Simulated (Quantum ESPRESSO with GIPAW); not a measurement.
# KSrCO₃F: ¹⁹F shift tensor and powder pattern

KSrCO₃F, hexagonal, space group P6̄m2 (No. 187). The magnetic shielding tensors come from a GIPAW calculation (PBEsol, Quantum ESPRESSO), after the atoms had been relaxed in the given cell. A straight line, fitted to 14 measured shifts of other solids with a scatter of 7.1 ppm, turns shielding into shift; the zero is CFCl₃. The plot shows what the F site would give in a powder that doesn't spin, from the shielding tensor alone; couplings to other nuclei are left out, and 3.2 ppm of broadening is added. The tensor is scaled by the slope of the line, as the shift is.

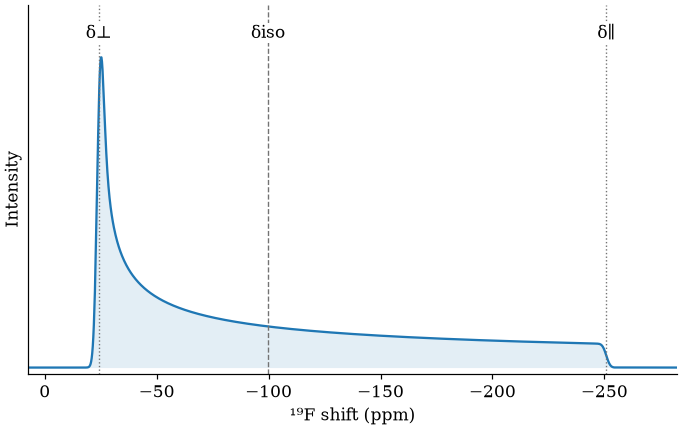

Each F atom has two Sr and three K at 2.35 to 3.04 Å. Two of the three principal shifts coincide, so the pattern has one high edge at δ⊥ = −24.1 ppm, where the field lies across the unique axis, and runs out at δ∥ = −250.9 ppm, where it lies along it. Far more crystallites have the axis across the field than along it, which is why the edge at δ⊥ is the high one. The span is 226.8 ppm. Fast spinning at the magic angle would gather all this into one line at the mean, −99.7 ppm.

Wall times in the study that this comes from, which may hold more runs than are used here (PBEsol, KSrCO3F, 7 atoms, k-mesh 4×4×4, cutoff 55 Ry), all on 4 MPI ranks of Arm Neoverse V1, shared host:

| program | run | wall time |
| --- | --- | --- |
| Quantum ESPRESSO's pw.x | SCF | 37 s |
| Quantum ESPRESSO's gipaw.x | NMR shieldings | 3.7 min |

Each time is that of one step. Some steps read the files of earlier runs, which need not all be listed here.

[This study's Quantum ESPRESSO runs used a patched development version (8.0dev).]
